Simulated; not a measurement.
**The substitutional impurity I_P in BP (F-43m) at charge +1**

Aim: the structure, spin and electronic states of I_P in BP (F-43m) with charge +1. The model is a cell of 54 host atoms with 1 P taken out and 1 I put in.

Method: plane-wave PAW DFT, r2SCAN; relaxation and single points of a defect supercell at fixed charge in a uniform background.

**1. The structure**

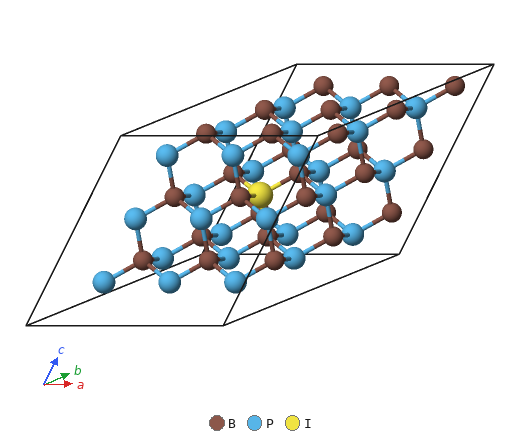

The cell as given, from a free direction (boron brown, phosphorus blue, iodine yellow).

The cell holds 54 atoms: 27 B, 26 P and 1 I. Cell: a = 9.623 Å, b = 9.623 Å, c = 9.623 Å, α = 60.0°, β = 60.0°, γ = 60.0°. It derives from BP (space group F-43m). Nearest the centre at fractional (0.250, 0.583, 0.583): I10 at 0.00 Å, B35 at 1.96 Å, B29 at 1.96 Å, B17 at 1.96 Å, B33 at 1.96 Å, P28 at 3.21 Å, P14 at 3.21 Å, P6 at 3.21 Å. The cell carries charge +1.

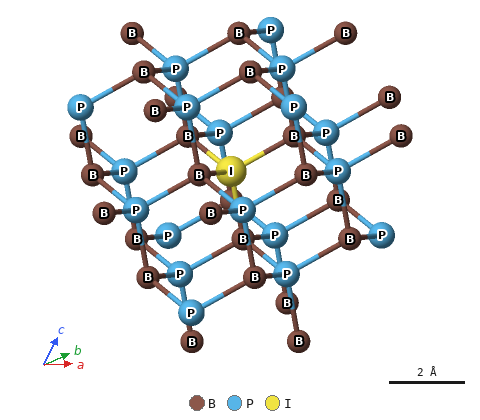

The atoms within 5 Å of the centre.

Screening for the image-charge correction: ε∞ = 9.31, ε0 = 9.42, computed on the host (DFPT, PBEsol, on the r2SCAN cell), and a cell off the functional's own equilibrium shifts the ionic part.

The cell's shortest repeat is 9.6 Å.

Spin is on, and the cell's moment is fixed at 1 μB.

**2. Geometry, r2SCAN**

Each atom starts 0.05 Å or so off its site in a random direction: a symmetric start keeps its symmetry, and would miss off-centre moves and Jahn–Teller distortions. Forces are taken on a 2×2×2 shifted mesh. The cell holds 1 electron fewer than the neutral one, with a uniform background that keeps it neutral on the whole. The electron count is odd, so at least one spin is unpaired; this run locks the moment at 1 μB.

Contents of qp1_M1.relax/input.yaml:

```yaml
crystal:
  lattice:
    - [0.0, 6.80455623, 6.80455623]
    - [6.80455623, 0.0, 6.80455623]
    - [6.80455623, 6.80455623, 0.0]
  atoms:
    - { symbol: B, position: [0.0, 0.0, 0.0] }
    - { symbol: P, position: [0.25, 0.25, 0.25] }
    - { symbol: B, position: [0.0, 0.0, 0.33333333] }
    - { symbol: P, position: [0.25, 0.25, 0.58333333] }
    - { symbol: B, position: [0.0, 0.0, 0.66666667] }
    - { symbol: P, position: [0.25, 0.25, 0.91666667] }
    - { symbol: B, position: [0.0, 0.33333333, 0.0] }
    - { symbol: P, position: [0.25, 0.58333333, 0.25] }
    - { symbol: B, position: [0.0, 0.33333333, 0.33333333] }
    - { symbol: I, position: [0.25, 0.58333333, 0.58333333] }
    - { symbol: B, position: [0.0, 0.33333333, 0.66666667] }
    - { symbol: P, position: [0.25, 0.58333333, 0.91666667] }
    - { symbol: B, position: [0.0, 0.66666667, 0.0] }
    - { symbol: P, position: [0.25, 0.91666667, 0.25] }
    - { symbol: B, position: [0.0, 0.66666667, 0.33333333] }
    - { symbol: P, position: [0.25, 0.91666667, 0.58333333] }
    - { symbol: B, position: [0.0, 0.66666667, 0.66666667] }
    - { symbol: P, position: [0.25, 0.91666667, 0.91666667] }
    - { symbol: B, position: [0.33333333, 0.0, 0.0] }
    - { symbol: P, position: [0.58333333, 0.25, 0.25] }
    - { symbol: B, position: [0.33333333, 0.0, 0.33333333] }
    - { symbol: P, position: [0.58333333, 0.25, 0.58333333] }
    - { symbol: B, position: [0.33333333, 0.0, 0.66666667] }
    - { symbol: P, position: [0.58333333, 0.25, 0.91666667] }
    - { symbol: B, position: [0.33333333, 0.33333333, 0.0] }
    - { symbol: P, position: [0.58333333, 0.58333333, 0.25] }
    - { symbol: B, position: [0.33333333, 0.33333333, 0.33333333] }
    - { symbol: P, position: [0.58333333, 0.58333333, 0.58333333] }
    - { symbol: B, position: [0.33333333, 0.33333333, 0.66666667] }
    - { symbol: P, position: [0.58333333, 0.58333333, 0.91666667] }
    - { symbol: B, position: [0.33333333, 0.66666667, 0.0] }
    - { symbol: P, position: [0.58333333, 0.91666667, 0.25] }
    - { symbol: B, position: [0.33333333, 0.66666667, 0.33333333] }
    - { symbol: P, position: [0.58333333, 0.91666667, 0.58333333] }
    - { symbol: B, position: [0.33333333, 0.66666667, 0.66666667] }
    - { symbol: P, position: [0.58333333, 0.91666667, 0.91666667] }
    - { symbol: B, position: [0.66666667, 0.0, 0.0] }
    - { symbol: P, position: [0.91666667, 0.25, 0.25] }
    - { symbol: B, position: [0.66666667, 0.0, 0.33333333] }
    - { symbol: P, position: [0.91666667, 0.25, 0.58333333] }
    - { symbol: B, position: [0.66666667, 0.0, 0.66666667] }
    - { symbol: P, position: [0.91666667, 0.25, 0.91666667] }
    - { symbol: B, position: [0.66666667, 0.33333333, 0.0] }
    - { symbol: P, position: [0.91666667, 0.58333333, 0.25] }
    - { symbol: B, position: [0.66666667, 0.33333333, 0.33333333] }
    - { symbol: P, position: [0.91666667, 0.58333333, 0.58333333] }
    - { symbol: B, position: [0.66666667, 0.33333333, 0.66666667] }
    - { symbol: P, position: [0.91666667, 0.58333333, 0.91666667] }
    - { symbol: B, position: [0.66666667, 0.66666667, 0.0] }
    - { symbol: P, position: [0.91666667, 0.91666667, 0.25] }
    - { symbol: B, position: [0.66666667, 0.66666667, 0.33333333] }
    - { symbol: P, position: [0.91666667, 0.91666667, 0.58333333] }
    - { symbol: B, position: [0.66666667, 0.66666667, 0.66666667] }
    - { symbol: P, position: [0.91666667, 0.91666667, 0.91666667] }
  host:
    repeats: [3, 3, 3]
    atoms:
      - { symbol: B, position: [0.0, 0.0, 0.0] }
      - { symbol: P, position: [0.75, 0.75, 0.75] }
total_charge: 1
basis:
  ecutwfc: 500
  xc_grid: 2
hamiltonian:
  xc: r2scan
  pseudopotentials: { kind: paw, paw: { folder: soft_1 } }
kpoints:
  mp_grid: { grid: [2, 2, 2], shift: [0.5, 0.5, 0.5] }
magnetization:
  spin_polarized: true
  initial_magnetization: 1
  spin_locking: { lock_magnetization: hard }
scf:
  occupations: { method: fixed }
  max_iter: 100
output:
  forces: true
  charged_corrections:
    epsilon: 9.31
    static_epsilon: 9.42
    defect_position: [0.25, 0.583333, 0.583333]
relax:
  f_tol: 0.02
  max_steps: 80
  random_displacement: { amplitude: 0.05, seed: 5881 }
checkpoint:
  write: "../qp1_M1.relax.run"
  compress: false
  write_wavefunctions: true
  write_every: 100000
```

Started as:

```console
$ dft run input.yaml --threads 4 --pin off --max-ram 7536MiB --backend cpu --events-out ev --progress --plain --runs-dir out
```

Numbers of over 12 decimals in the logs are rounded to 6 here.

What it wrote:

```text
[... repeated set-up lines and file paths are left out, and long positions are rounded to six places ...]
Warning: This run holds its total moment fixed (magnetization.spin_locking.lock_magnetization: hard) and mixes its density by anderson or broyden (scf.mixing.algorithm, typed or taken by auto). [...]
Engine: dft, aarch64-unknown-linux-gnu
Pseudopotentials: kind: paw
Pseudopotential: B, paw, valence charge 3, recommended cutoff 500 eV (meta_gga), soft_1/B.paw
Pseudopotential: P, paw, valence charge 5, recommended cutoff 500 eV (meta_gga), soft_1/P.paw
Pseudopotential: I, paw, valence charge 17, recommended cutoff 500 eV (meta_gga), soft_1/I.paw
Functional definition: r2SCAN
  parameter k0 = 0.174
  parameter k1 = 0.065
  parameter a1 = 4.9479
  exchange = r2scan_x(k0 = k0, k1 = k1, a1 = a1)
  correlation = r2scan_c
Crystal: 54 atoms, lattice volume = 630.129 Å³
Basis set: ecut = 500 eV, 16049 PW (Γ), exchange–correlation on 144×144×144 points (8 copies of the dense FFT grid, shifted against one another)
Bands: 168, of which v1, the nominal top of the filled ones, is band 114 counted from 1 (113 counted from 0)
Symmetry: 1 space group operations
k-points: 4 of 8 (time reversal used)
Non-local potential: B, projectors of the file, l = 0: 2, l = 1: 2, l = 2: 1
Non-local potential: P, projectors of the file, l = 0: 2, l = 1: 2, l = 2: 1
Non-local potential: I, projectors of the file, l = 0: 2, l = 1: 2, l = 2: 2, l = 3: 1
PAW form: soft (Blöchl's): semilocal exchange-correlation on the pseudo side does not see the compensation charge
PAW frozen core: B, regenerated for the run's functional (the file was generated under x = pbe(κ = 0.804, μ = 0.219515), c = pbe(β = 0.066725))
PAW frozen core: P, regenerated for the run's functional (the file was generated under x = pbe(κ = 0.804, μ = 0.219515), c = pbe(β = 0.066725))
PAW frozen core: I, regenerated for the run's functional (the file was generated under x = pbe(κ = 0.804, μ = 0.219515), c = pbe(β = 0.066725))
PAW one-centre angular grid: B, 302 points (default); XC on 223 of its mesh's 2233 points in the sphere
PAW one-centre angular grid: P, 302 points (default); XC on 160 Gauss nodes
PAW one-centre angular grid: I, 590 points (default); XC on 160 Gauss nodes
Initial density: superposition of atomic densities (chi_scale 0.1, normalization cell, long waves kept (reshape's long-wave potential 0.26 eV rms))
Starting moments: Σ|m| = 1 μB on 54 of 54 sites
Initial wavefunctions: pseudopotential atomic-orbital guess
Functional: x = r2scan, c = r2scan; τ floored in thin density (d = 2e-4 eV/Å³)
SCF iter   1: F=—  HF=-31536.306324 eV  |F-HF|=—  |Δ(HF+E_count)|=         —  Δρ=4.49e-2 (↑4.45e-2 ↓4.49e-2)  dr2=7.44e1  dr2_τ=1.46e0  dr2_m=1.99e-3  M=1.000 μB ∫|m|=1.000 μB  β_m=1.20  ethr=3.10e-3  ⟨swp⟩=5.8  Hψ=4790  notcnv=0  defer=398
preconditioner: auto → Resta (q_TF=auto, 2.301 Å⁻¹)  ε∞=4.4  [insulator: Δε(μ)=0.026 eV  Ē_g=11.762 eV  n_scr=136 (ndim 8)  ℏωp=21.8 eV  f_vac=0.000  ε∞_Penn≈4.4]
spin=Collinear: Resta preconditioning applied to the charge; magnetization (m = ρ↑ − ρ↓) channel mixes plain (no charge-response kernel on spin).
SCF iter   2: F=—  HF=-31525.239702 eV  |F-HF|=—  |Δ(HF+E_count)|=    1.11e1  Δρ=3.09e-2 (↑3.08e-2 ↓3.09e-2)  dr2=3.29e1  dr2_τ=4.80e-2  dr2_m=2.80e-4  M=1.000 μB ∫|m|=1.007 μB  β_m=1.20  ethr=3.10e-3  ⟨swp⟩=3.2  Hψ=2386  notcnv=0  defer=405  κ⁻¹=1.0e0(r=1)
SCF iter   3: F=—  HF=-31518.874313 eV  |F-HF|=—  |Δ(HF+E_count)|=    6.37e0  Δρ=1.02e-2 (↑1.02e-2 ↓1.02e-2)  dr2=2.64e0  dr2_τ=9.35e-3  dr2_m=1.96e-3  M=1.000 μB ∫|m|=1.034 μB  β_m=1.20  ethr=3.10e-3  ⟨swp⟩=5.2  Hψ=2163  notcnv=0  defer=409  κ⁻¹=4.3e-2(r=2)
SCF iter   4: F=—  HF=-31518.786221 eV  |F-HF|=—  |Δ(HF+E_count)|=   8.81e-2  Δρ=5.91e-3 (↑5.91e-3 ↓5.90e-3)  dr2=1.04e0  dr2_τ=2.65e-3  dr2_m=9.52e-5  M=1.000 μB ∫|m|=1.036 μB  β_m=1.20  ethr=1.16e-3  ⟨swp⟩=3.5  Hψ=2110  notcnv=0  defer=418  κ⁻¹=5.0e-3(r=3)
SCF iter   5: F=—  HF=-31518.790386 eV  |F-HF|=—  |Δ(HF+E_count)|=   4.17e-3  Δρ=1.90e-3 (↑1.90e-3 ↓1.86e-3)  dr2=2.16e-1  dr2_τ=9.12e-4  dr2_m=8.65e-4  M=1.000 μB ∫|m|=1.049 μB  β_m=1.20  ethr=4.57e-4  ⟨swp⟩=4.9  Hψ=1968  notcnv=0  defer=420  κ⁻¹=4.8e-4(r=4)
SCF iter   6: F=—  HF=-31518.749424 eV  |F-HF|=—  |Δ(HF+E_count)|=   4.10e-2  Δρ=9.90e-4 (↑9.90e-4 ↓9.75e-4)  dr2=2.32e-2  dr2_τ=1.70e-4  dr2_m=2.41e-5  M=1.000 μB ∫|m|=1.039 μB  β_m=1.20  ethr=9.50e-5  ⟨swp⟩=4.0  Hψ=1901  notcnv=0  defer=420  κ⁻¹=1.7e-4(r=5)
SCF iter   7: F=—  HF=-31518.752173 eV  |F-HF|=—  |Δ(HF+E_count)|=   2.75e-3  Δρ=3.73e-4 (↑3.46e-4 ↓3.73e-4)  dr2=3.22e-3  dr2_τ=3.96e-5  dr2_m=4.54e-5  M=1.000 μB ∫|m|=1.034 μB  β_m=1.20  ethr=1.02e-5  ⟨swp⟩=3.2  Hψ=2021  notcnv=0  defer=420  κ⁻¹=2.5e-5(r=6)
SCF iter   8: F=—  HF=-31518.752653 eV  |F-HF|=—  |Δ(HF+E_count)|=   4.80e-4  Δρ=2.40e-4 (↑2.40e-4 ↓2.28e-4)  dr2=1.60e-3  dr2_τ=1.19e-5  dr2_m=9.32e-6  M=1.000 μB ∫|m|=1.035 μB  β_m=1.20  ethr=1.42e-6  ⟨swp⟩=2.0  Hψ=2025  notcnv=0  defer=420  κ⁻¹=6.7e-6(r=7)
SCF iter   9: F=—  HF=-31518.752777 eV  |F-HF|=—  |Δ(HF+E_count)|=   1.24e-4  Δρ=6.64e-5 (↑6.62e-5 ↓6.64e-5)  dr2=7.35e-5  dr2_τ=6.11e-7  dr2_m=2.97e-6  M=1.000 μB ∫|m|=1.037 μB  β_m=1.20  ethr=7.06e-7  ⟨swp⟩=3.0  Hψ=1890  notcnv=0  defer=420  κ⁻¹=1.2e-6(r=8)
SCF iter  10: F=—  HF=-31518.752828 eV  |F-HF|=—  |Δ(HF+E_count)|=   5.06e-5  Δρ=3.18e-5 (↑3.18e-5 ↓3.12e-5)  dr2=4.41e-5  dr2_τ=1.53e-7  dr2_m=5.17e-7  M=1.000 μB ∫|m|=1.036 μB  β_m=1.20  ethr=3.24e-8  ⟨swp⟩=2.5  Hψ=1842  notcnv=0  defer=420  κ⁻¹=3.5e-7(r=8)
SCF iter  11: F=—  HF=-31518.752827 eV  |F-HF|=—  |Δ(HF+E_count)|=   5.21e-7  Δρ=1.51e-5 (↑1.51e-5 ↓1.44e-5)  dr2=8.79e-6  dr2_τ=2.94e-8  dr2_m=6.09e-8  M=1.000 μB ∫|m|=1.036 μB  β_m=1.20  ethr=4.41e-9  ⟨swp⟩=3.1  Hψ=4396  notcnv=0  κ⁻¹=1.0e-6(r=8)
SCF iter  12: F=-31518.752827 eV  HF=-31518.752827 eV  |F-HF|=3.91e-7  |Δ(HF+E_count)|=   2.48e-7  Δρ=5.79e-6 (↑5.46e-6 ↓5.79e-6)  dr2=8.10e-7  dr2_τ=3.08e-9  dr2_m=1.03e-8  M=1.000 μB ∫|m|=1.036 μB  ethr=3.87e-9  ⟨swp⟩=4.5  Hψ=3582  notcnv=0
SCF 1 converged in 12 iterations: F = -31518.752827 eV  dr2 = 8.10e-7
  greatest PAW one-centre occupation: 0.999 electrons in one spin orbital (limit 2), on the I atom at site 9 (counted from 0), in its partial waves of l = 2
relax step   1: F+E_penalty+E_count = -31518.75282686 eV  Δ(F+E_penalty+E_count) = +0.000e0 eV  max|allowed force component| = 4.133e0 eV/Å  Δτ_max = 0.0000 Å  (12 SCF iters, dr2 threshold 1.00e-5 eV, accepted)
[... the SCF cycles and remarks between the steps are left out from here to the last step ...]
[...]
SCF iter   3: F=—  HF=-31523.328832 eV  |F-HF|=—  |Δ(HF+E_count)|=   2.86e-5  Δρ=3.70e-5 (↑3.69e-5 ↓3.70e-5)  dr2=2.63e-5  dr2_τ=5.16e-8  dr2_m=3.88e-8  M=1.000 μB ∫|m|=1.045 μB  β_m=1.20  ethr=7.55e-8  ⟨swp⟩=2.0  Hψ=1796  notcnv=0  defer=419  κ⁻¹=1.6e-1(r=2)
SCF iter   4: F=—  HF=-31523.328628 eV  |F-HF|=—  |Δ(HF+E_count)|=   2.05e-4  Δρ=1.38e-5 (↑1.38e-5 ↓1.37e-5)  dr2=3.60e-6  dr2_τ=6.82e-9  dr2_m=1.48e-8  M=1.000 μB ∫|m|=1.045 μB  β_m=1.20  ethr=1.16e-8  ⟨swp⟩=2.0  Hψ=1854  notcnv=0  defer=419  κ⁻¹=6.0e-3(r=3)
SCF iter   5: F=—  HF=-31523.328628 eV  |F-HF|=—  |Δ(HF+E_count)|=   2.91e-7  Δρ=3.97e-6 (↑3.59e-6 ↓3.97e-6)  dr2=2.61e-7  dr2_τ=1.19e-9  dr2_m=1.21e-8  M=1.000 μB ∫|m|=1.045 μB  β_m=1.20  ethr=1.58e-9  ⟨swp⟩=2.5  Hψ=1874  notcnv=0  defer=419  κ⁻¹=5.1e-4(r=4)
SCF iter   6: F=—  HF=-31523.328628 eV  |F-HF|=—  |Δ(HF+E_count)|=   1.25e-7  Δρ=2.08e-6 (↑2.00e-6 ↓2.08e-6)  dr2=9.77e-8  dr2_τ=3.40e-10  dr2_m=9.80e-10  M=1.000 μB ∫|m|=1.045 μB  β_m=1.20  ethr=4.41e-11  ⟨swp⟩=4.5  Hψ=4064  notcnv=0  κ⁻¹=2.7e-4(r=5)
SCF iter   7: F=—  HF=-31523.328628 eV  |F-HF|=—  |Δ(HF+E_count)|=   2.18e-8  Δρ=8.93e-7 (↑8.93e-7 ↓8.22e-7)  dr2=1.37e-8  dr2_τ=1.11e-10  dr2_m=8.47e-10  M=1.000 μB ∫|m|=1.045 μB  β_m=1.20  ethr=4.31e-11  ⟨swp⟩=4.4  Hψ=4063  notcnv=0  κ⁻¹=6.7e-5(r=6)
SCF iter   8: F=-31523.328628 eV  HF=-31523.328628 eV  |F-HF|=1.24e-10  |Δ(HF+E_count)|=   7.65e-9  Δρ=4.31e-7 (↑4.31e-7 ↓4.07e-7)  dr2=3.67e-9  dr2_τ=1.98e-11  dr2_m=9.19e-11  M=1.000 μB ∫|m|=1.045 μB  ethr=6.05e-12  ⟨swp⟩=3.5  Hψ=3176  notcnv=0
SCF 6 converged in 8 iterations: F = -31523.328628 eV  dr2 = 3.67e-9
relax step   6: F+E_penalty+E_count = -31523.32862801 eV  Δ(F+E_penalty+E_count) = -6.481e-4 eV  max|allowed force component| = 1.447e-2 eV/Å  Δτ_max = 0.0057 Å  (8 SCF iters, accepted)
NSCF: frozen V_eff on 4 k-points
the band table was solved once a step of the walk had ended and its energy, with any forces and stress, was formed, with the checks that follow a solve (8078 applications of the Hamiltonian). They found nothing against the state; [...]
iter 1 solved again at ethr=1.63e-12 eV; its pass at ethr=3.10e-3 eV (dr2=3.70e-9 eV) is discarded
SCF iter   1: F=—  HF=-31523.328628 eV  |F-HF|=—  |Δ(HF+E_count)|=         —  Δρ=4.31e-7 (↑4.31e-7 ↓4.07e-7)  dr2=3.68e-9  dr2_τ=1.98e-11  dr2_m=9.24e-11  M=1.000 μB ∫|m|=1.045 μB  β_m=1.20  ethr=1.63e-12  ⟨swp⟩=2.4  Hψ=4628  notcnv=0
SCF iter   2: F=-31523.328628 eV  HF=-31523.328628 eV  |F-HF|=3.93e-10  |Δ(HF+E_count)|=  4.37e-10  Δρ=3.08e-7 (↑3.08e-7 ↓2.99e-7)  dr2=1.98e-9  dr2_τ=8.75e-12  dr2_m=1.06e-11  M=1.000 μB ∫|m|=1.045 μB  ethr=1.62e-12  ⟨swp⟩=3.0  Hψ=2395  notcnv=0
SCF 7 converged in 2 iterations: F = -31523.328628 eV  dr2 = 1.98e-9
NSCF: frozen V_eff on 4 k-points
the band table was solved once a step of the walk had ended and its energy, with any forces and stress, was formed, with the checks that follow a solve (5023 applications of the Hamiltonian). They found nothing against the state; [...]
SCF converged after 2 iterations
Stability not checked: this state was not tested for a lower state beside it, because the mixer in use, unlike msr1, does not test its closes by its own steps (another_mixer; see scf.mixing.algorithm and scf.lower_state_search)
Magnetization: 1.0000 μB (114.0000 up, 113.0000 down)
Absolute magnetization: 1.0478 μB (∫|ρ↑−ρ↓|, with the PAW one-centre terms)
Spin contamination: 0.0019 ħ² per cell (⟨S²⟩ above its minimum at these occupations)
Per-site moments (μB) at R_I (Å): [(0.00226895, 0.808176), (0.00204692, 0.809636), (0.00651826, 0.808439), [... 51 left out ...]
Free energy (F): -31523.328628 eV
Harris-Foulkes:  -31523.328628 eV  (|F-HF|=3.93e-10)
Internal energy: -31523.328628 eV  (E = F + TS)
E sigma→0 (E₀):  -31523.328628 eV
Fermi energy:    11.005162 (↑ 11.005162, ↓ 9.322251) eV
--- Per-component energies (eV) ---
  E_band       = 190.152435
  E_kinetic    = 3348.014959
  E_local      = -3959.676238  (includes V_loc(G=0)·N_el)
  E_nonlocal   = 1132.934416
  E_hartree    = 1564.237801
  E_xc         = -2769.298662
  E_vxc        = -2990.013405  (∫ρ·V_xc dr)
  E_paw        = -21669.717624  (= ΣΔE_a)
  E_vpaw       = -606.318379  (= ΣTr[D̂ρ^β])
  E_aug_tail   = -0.000659  (compensation charges beyond the density's cutoff)
  E_vtau       = 136.735471  (kinetic-family band-sum trace: ∫τ·v_τ [+ j·A + Jᵃ·Aᵃ] dr)
  E_ewald      = -9167.035874
  E_core_change = -2.786748  (= ΣΔE_core)
  E_smearing   = -0.000000  (= −TS)
  E_closure    = 0.000000  (closes the sum)
  E_deformation_potential = 16.591041  (in the stress; not in F)
  Σ components = -31523.328628   (vs F -31523.328628, Δ=0.00e0)
--- Forces (eV/Å), atoms counted from 1 ---
  atom   1  B     -0.00298372    -0.00260148     0.00259049
  atom   2  P      0.00188843     0.00105566     0.00098339
  [... 5 atoms left out ...]
  atom   8  P      0.00467655     0.00677798    -0.00009073
  [... 1 atom left out ...]
  atom  10  I      0.00332567     0.00819688     0.01438512
  [... 3 atoms left out ...]
  atom  14  P     -0.00078333     0.00214537    -0.00473318
  [... 1 atom left out ...]
  atom  16  P     -0.00355391    -0.00124052     0.00082194
  atom  17  B     -0.00261836    -0.00776101    -0.00946389
  [... 4 atoms left out ...]
  atom  22  P      0.00082723    -0.00115742     0.00411638
  [... 3 atoms left out ...]
  atom  26  P      0.00225297    -0.00103644    -0.00294988
  [... 2 atoms left out ...]
  atom  29  B     -0.00375136    -0.00423414    -0.00927293
  [... 3 atoms left out ...]
  atom  33  B     -0.00720345    -0.00924946    -0.00045868
  [... 1 atom left out ...]
  atom  35  B      0.00266327     0.00059427    -0.00220940
  [... 19 atoms left out ...]
  max |Σ_I F_I| component: 4.58e-3 eV/Å
--- Charged-cell corrections in eV (Makov–Payne, q = +1.000 e, ε = 9.420) ---
  F (periodic)     = -31523.328628  (uncorrected; the corrections below are reported, never added to it)
  E_corr1          = +0.257494  (monopole, q²α_M/2εL)
  F Makov-Payne    = -31523.071134  (F + E_corr1; no measured alignment; for a localised charge, not one spread in a band: unchecked)
  no potential alignment in this run, which stands beside a crystal: run the host's input off dft write-host-input, and read the two finished runs by dft place-levels (neither reads a slab, a wire or a sheet, whose cell leaves a vacuum)
--- Band table (eV; the first three rows and the last of 8) ---
  k-point 0 ↑: bands = ["-39.1571", "-39.1570", "-39.1555", "-39.1418", [... 160 left out ...] "15.9062", "16.1051", "16.1052", "17.0037"]
  k-point 1 ↑: bands = ["-39.1571", "-39.1570", "-39.1555", "-39.1418", [... 160 left out ...] "15.9326", "16.0134", "16.0754", "16.1715"]
  [... further k-points left out ...]
--- Relaxed structure (6 steps of the walk, 6 accepted, 0 SCFs on fresh bases) ---
  F+E_penalty+E_count = -31523.32862801 eV   max|allowed force component| = 1.447e-2 eV/Å
  atoms:
    - { symbol: B, position: [-0.000126, 0.001000, 3.7787003839770145e-6] }
    - { symbol: P, position: [0.250041, 0.251031, 0.249993] }
    [... 5 atoms left out ...]
    - { symbol: P, position: [0.249844, 0.583896, 0.245462] }
    [... 1 atom left out ...]
    - { symbol: I, position: [0.248394, 0.582471, 0.581520] }
    [... 3 atoms left out ...]
    - { symbol: P, position: [0.249681, 0.922884, 0.245489] }
    [... 1 atom left out ...]
    - { symbol: P, position: [0.249016, 0.922010, 0.582031] }
    - { symbol: B, position: [-0.036948, 0.680980, 0.679925] }
    [... 4 atoms left out ...]
    - { symbol: P, position: [0.588860, 0.246513, 0.582682] }
    [... 3 atoms left out ...]
    - { symbol: P, position: [0.588856, 0.583712, 0.245484] }
    [... 2 atoms left out ...]
    - { symbol: B, position: [0.346970, 0.297058, 0.679921] }
    [... 3 atoms left out ...]
    - { symbol: B, position: [0.346908, 0.680927, 0.296128] }
    [... 1 atom left out ...]
    - { symbol: B, position: [0.343017, 0.677034, 0.675988] }
    [... 19 atoms left out ...]
```

Run time: 8.4 min. Hardware: 4 threads of Arm Neoverse V1, shared host; peak memory 3.7 GiB.

[end of part 1 of 2]

[Logs are printed without paths, hosts, clocks, repeated set-up lines and the standing remarks that a program may print on its own settings, such as how far it seeks lower states.]

[Hosts, paths, dates, database ids (printed as entryN), source tags and the programs' standing remarks are cut or masked in the printed files.]

[A defect's name tells the site on which it was built; relaxed atoms can leave that site.]

[For some hosts the program warned that the k-mesh of the response run may be too coarse for force constants and the static dielectric constant; such warnings are not shown here.]
